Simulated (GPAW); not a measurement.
# TaN: what the fields show

The calculation's input:

```
from ase.dft.bandgap import bandgap
from ase.io import read, write
from ase.units import Bohr, GPa
from gpaw import GPAW, PW
from gpaw.elf import elf_from_dft_calculation

atoms = read('TaN.xyz')

calc = GPAW(mode=PW(680),
            xc='PBE',
            kpts={'size': (6, 6, 6), 'gamma': True},
            occupations={'name': 'fermi-dirac', 'width': 0.01},
            nbands=19,
            convergence={'density': 1e-05, 'energy': 1e-05},
            mixer={'backend': 'pulay'},
            random=True,
            maxiter=150,
            txt='gpaw.txt')
atoms.calc = calc
energy = atoms.get_potential_energy()
forces = atoms.get_forces()
stress = atoms.get_stress()
calc.write('gs.gpw')
write('result.traj', atoms)
print(f'Energy: {energy:.6f} eV')
print('Forces (eV/A):')
print(forces.round(4))
print('Stress (GPa):', (stress / GPa).round(3))
print('Fermi level:', round(calc.get_fermi_level(), 4), 'eV')
print(f'Gap: {bandgap(calc)[0]:.4f} eV, direct: {bandgap(calc, direct=True)[0]:.4f} eV')

# fields on the real-space grid
write('density.cube', atoms, data=calc.get_pseudo_density() * Bohr**3)
write('potential.cube', atoms, data=calc.get_electrostatic_potential())
write('elf.cube', atoms, data=elf_from_dft_calculation(calc).data)
```

Run with:

```sh
OMP_NUM_THREADS=1 python run.py
```

Below, planes, directions and counts refer to the conventional cell (a = 2.94 Å, b = 2.94 Å, c = 2.88 Å, α = 90.00°, β = 90.00°, γ = 120.00°).

Space group P-6m2; computed pressure about 3 GPa in this cell.

These are results of Kohn-Sham DFT of a periodic cell, PBE, GPAW PAW data sets (gpaw-data 1.2.1) in GPAW 26.7.0, not measurements.

Core electrons are frozen (PAW), and the valence fields are smoothed inside the atomic spheres.

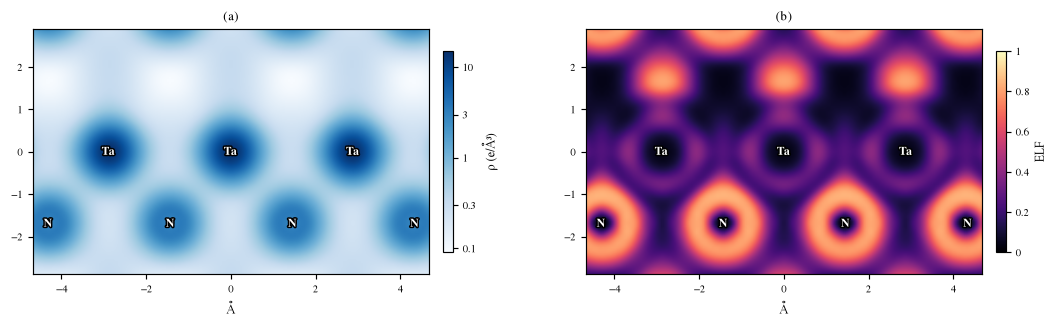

Figure 1. (a) valence electron density; (b) electron localisation function on the (110) plane of the conventional cell.

Describe what can be read from this map.

- Atoms in the plane: Ta and N.
- Ta–N (2.23 Å): the density is about 0.55 e/Å³ at the midpoint; the ELF peaks at about 0.80 in the valence shell of N, 0.6 Å from its nucleus, and is about 0.25 at the midpoint: no localised pair shows between them.
- Ta–Ta (2.88 Å): ρ is about 0.3 e/Å³ halfway; the ELF is about 0.25 at the midpoint (no shared electron pair shows on this line).
- Between the atoms the lowest density in this plane is 0.09 e/Å³.
- The ELF has a maximum of about 0.80 in the space between the atoms, on no atom or two-centre bond.

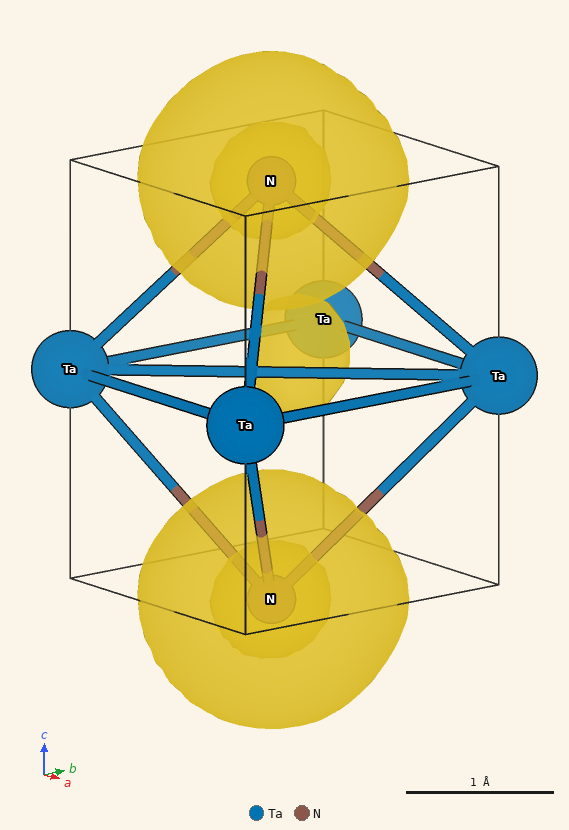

Figure 2. Isosurface of the ELF at 0.65 (yellow), seen slightly off an axis. Core shells and regions of very low density are left out. Sticks mark near contacts.

Where are the electrons localised?

The ELF exceeds this value in one region wrapped around N (its valence shell) and one pocket between the atoms, centred on no nucleus (multi-centre or interstitial), counted in one cell of 2 atoms. Any copies at cell faces, edges or corners count once.

The GPAW run behind this (2 atoms in its input) took 30 s of wall time on one thread of Arm Neoverse N1. The host was shared, so the time is rough.
